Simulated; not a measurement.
Mo: single-point calculation

- system: Mo (I4/mmm, 1 atom in the cell)
- method: DFT, PBEsol, plane waves, PAW, no spin polarisation

The structure derives from an entry of the Crystallography Open Database. Figures and captions count atoms from 1; the log counts them from 0 in places.

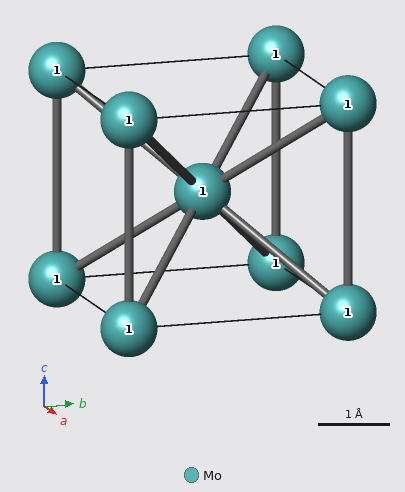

Figure 1. The input geometry (ball-and-stick view of the cell 2 times as large as that of the calculation, set on its symmetry axes, seen slightly off an axis; atoms are numbered from 1 in the order of the input). An atom can appear more than once, as a periodic image.

**Summary**

| quantity | value |
| --- | --- |
| outcome | converged |
| space group (tolerance 0.01 Å) | I4/mmm (139) |
| electrons treated | 14 |
| free energy | −4897.3562 eV |
| Fermi energy | 19.700 eV |
| gap on the k-point mesh | none (metallic) |
| pressure | −16.57 GPa |
| largest force (length of the vector) | under 0.001 eV/Å |
| hardware | 2 threads of Arm Neoverse V1, 24 GiB of memory available, shared host |
| wall time | 9.2 s (CPU time 18 s) |
| peak memory | 0.43 GiB |

**Notes**

Settings chosen away from the usual ones: scf.eigensolver.kind set to davidson.

**Input**
```yaml
crystal:
  lattice:
    - [-1.6428860985, 1.6428860985, 1.5255370914]
    - [1.6428860985, -1.6428860985, 1.5255370914]
    - [1.6428860985, 1.6428860985, -1.5255370914]
  atoms:
    - { symbol: Mo, position: [0.0, 0.0, 0.0] }
basis:
  ecutwfc: 420
kpoints:
  mp_grid: { grid: [26, 26, 26] }
hamiltonian:
  xc: pbesol
scf:
  occupations: { method: gaussian, width: 0.15 }
  eigensolver: { kind: davidson }
output:
  forces: true
  eigenvalues: true
  stress: true
```

Launch command:
```bash
dft run input.yaml --threads 2 --pin off --max-ram 5120MiB --backend cpu --events-out ev --progress --plain --runs-dir out
```

**The program's output**
```
Engine: dft, aarch64-unknown-linux-gnu
Pseudopotentials: kind: paw
Pseudopotential: Mo, paw, valence charge 14, recommended cutoff 420 eV (normal), Mo.paw
Functional definition: PBEsol
  exchange = pbesol_x
  correlation = pbesol_c
Crystal: 1 atoms, lattice volume = 16.470 Å³
Basis set: ecut = 420 eV, 321 PW (Γ), exchange–correlation on 40×40×40 points (8 copies of the dense FFT grid, shifted against one another)
Bands: 11, of which v1, the nominal top of the filled ones, is band 7 counted from 1 (6 counted from 0)
Symmetry: 16 space group operations
Space group: I4/mmm (ITA 139), of the structure as read, at distance tolerance 2.5e-5 Å
k-points: 1330 of 17576
Non-local potential: Mo, projectors of the file, l = 0: 3, l = 1: 2, l = 2: 2, l = 3: 1
PAW form: soft (Blöchl's): semilocal exchange-correlation on the pseudo side does not see the compensation charge
PAW frozen core: Mo, regenerated for the run's functional, and the local potential with it (the file was generated under x = pbe(κ = 0.804, μ = 0.2195149727645171), c = pbe(β = 0.06672455060314922))
PAW one-centre angular grid: Mo, 590 points (default); XC on 64 Gauss nodes
Initial density: superposition of atomic densities (neutral atoms: chi_scale 0, normalization atom), corrected by the library's trained network
Initial wavefunctions: pseudopotential atomic-orbital guess
Functional: x = pbesol(κ = 0.804, μ = 0.12345679012345678), c = pbesol(β = 0.046)
SCF iter   1: F=—  HF=-4897.357514 eV  |F-HF|=—  |Δ(HF+E_count)|=         —  Δρ=5.67e-3  dr2=4.24e-3  ethr=1.77e-3  ⟨swp⟩=6.6  Hψ=57762  notcnv=0
preconditioner: auto → none  [metal: Δε(μ)=0.002 eV  Ē_g=7.885 eV  σ=0.150 eV  W_gap=0.01  n_scr=0 (ndim 8)  ℏωp=22.4 eV  f_vac=0.000  D(μ)=0.68/eV (n_scr^D=4)]
iter 2 solved again at ethr=9.80e-7 eV; its pass at ethr=3.03e-5 eV (dr2=1.37e-4 eV) is discarded
SCF iter   2: F=—  HF=-4897.356156 eV  |F-HF|=—  |Δ(HF+E_count)|=   1.36e-3  Δρ=1.84e-3  dr2=1.41e-4  ethr=9.80e-7  ⟨swp⟩=2.2  Hψ=54449  notcnv=0
SCF iter   3: F=—  HF=-4897.356161 eV  |F-HF|=—  |Δ(HF+E_count)|=   4.80e-6  Δρ=8.39e-4  dr2=2.67e-5  ethr=9.80e-7  ⟨swp⟩=2.0  Hψ=24210  notcnv=0
SCF iter   4: F=—  HF=-4897.356169 eV  |F-HF|=—  |Δ(HF+E_count)|=   7.79e-6  Δρ=4.68e-5  dr2=1.25e-7  ethr=1.91e-7  ⟨swp⟩=3.0  Hψ=25540  notcnv=0
iter 5 did not close the SCF: its close was put off for the readings that it lacked (scf_convergence_deferred on its scf_iter line)
SCF iter   5: F=-4897.356169 eV  HF=-4897.356169 eV  |F-HF|=5.58e-9  |Δ(HF+E_count)|=   6.50e-8  Δρ=1.29e-5  dr2=8.42e-9  ethr=8.93e-10  ⟨swp⟩=3.0  Hψ=28143  notcnv=0
SCF iter   6: F=-4897.356169 eV  HF=-4897.356169 eV  |F-HF|=6.28e-11  |Δ(HF+E_count)|=   6.07e-9  Δρ=1.61e-6  dr2=1.25e-10  ethr=6.02e-11  ⟨swp⟩=2.0  Hψ=24212  notcnv=0
the search or the solves at the SCF's close seem to have found levels that the self-consistency loop had missed (the run counts 4). By its estimate they hold under 1e-12 electrons; where the run keeps them, the occupations were computed again with them
SCF 1 converged in 6 iterations: F = -4897.356169 eV  dr2 = 1.25e-10
  Residual-converged pass: ⟨swp⟩=2.0  Hψ=23964  notcnv=0  max |occ|·‖R‖ = 6.6e-6 eV (tolerance 6.7e-6 eV)  dr2=1.46e-10  dr2_onsite=2.18e-11  max |Δocc| = 2.8e-8
  greatest PAW one-centre occupation: 0.999 electrons in one spin orbital (limit 2), on the Mo atom at site 0 (counted from 0), in its partial waves of l = 0
SCF converged after 6 iterations
Free energy (F): -4897.356169 eV
Harris-Foulkes:  -4897.356169 eV  (|F-HF|=6.28e-11)
Internal energy: -4897.348357 eV  (E = F + TS)
E sigma→0 (E₀):  -4897.352263 eV
Entropy (-TS):   -0.007812 eV (-7.812 meV/atom)
Fermi energy:    19.699767 eV
--- Per-component energies (eV) ---
  E_band       = -73.019480
  E_kinetic    = 438.528579
  E_local      = -823.057001  (includes V_loc(G=0)·N_el)
  E_nonlocal   = 144.194574
  E_hartree    = 269.723487
  E_xc         = -181.586486
  E_vxc        = -227.382142  (∫ρ·V_xc dr)
  E_paw        = -3143.530114  (= ΣΔE_a)
  E_vpaw       = -144.750341  (= ΣTr[D̂ρ^β])
  E_aug_tail   = 0.000037  (compensation charges beyond the density's cutoff)
  E_ewald      = -1601.830733
  E_core_change = 0.209299  (= ΣΔE_core)
  E_smearing   = -0.007812  (= −TS)
  E_closure    = -0.000000  (closes the sum)
  Σ components = -4897.356169   (vs F -4897.356169, Δ=0.00e0)
--- Forces (eV/Å), atoms counted from 1 ---
  atom   1  Mo     0.00000000     0.00000000     0.00000000
  max |Σ_I F_I| component: 2.47e-32 eV/Å
--- Stress (GPa, compression-positive) ---
      -23.238160       0.000000       0.000000
        0.000000     -23.238160      -0.000000
        0.000000       0.000000      -3.224266
  P = ⅓ Tr σ = -16.5669 GPa (-165.669 kbar)
--- Band table (eV; the first three rows and the last of 1330) ---
  k-point 0: bands = ["-41.4738", "-14.8774", "-14.8774", "-14.8363", "12.6271", "17.9425", "18.7766", "18.7766", "20.6849", "21.7377", "33.9088"]
  k-point 1: bands = ["-41.4708", "-14.8960", "-14.8770", "-14.8413", "12.6863", "17.9460", "18.7482", "18.8309", "20.6371", "21.7286", "33.9551"]
  k-point 2: bands = ["-41.4623", "-14.9503", "-14.8756", "-14.8560", "12.8604", "17.9536", "18.6660", "18.9929", "20.5100", "21.7029", "34.0811"]
  k-point 1329: bands = ["-41.1106", "-15.7540", "-15.7540", "-15.5467", "14.5650", "14.7360", "23.3670", "23.3670", "23.6052", "27.7038", "27.7038"]
```

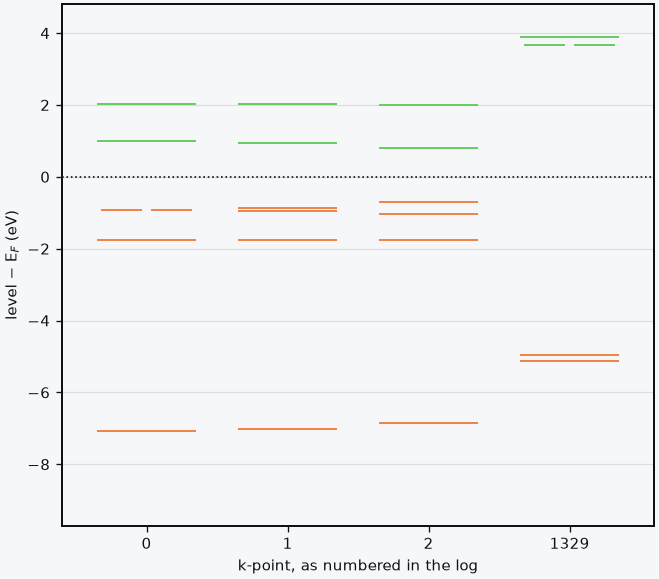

Figure 2. Kohn–Sham levels near the Fermi level (dotted) at the few k-points that the log prints; levels within 0.02 eV of each other stand side by side. The system is metallic on the full mesh.
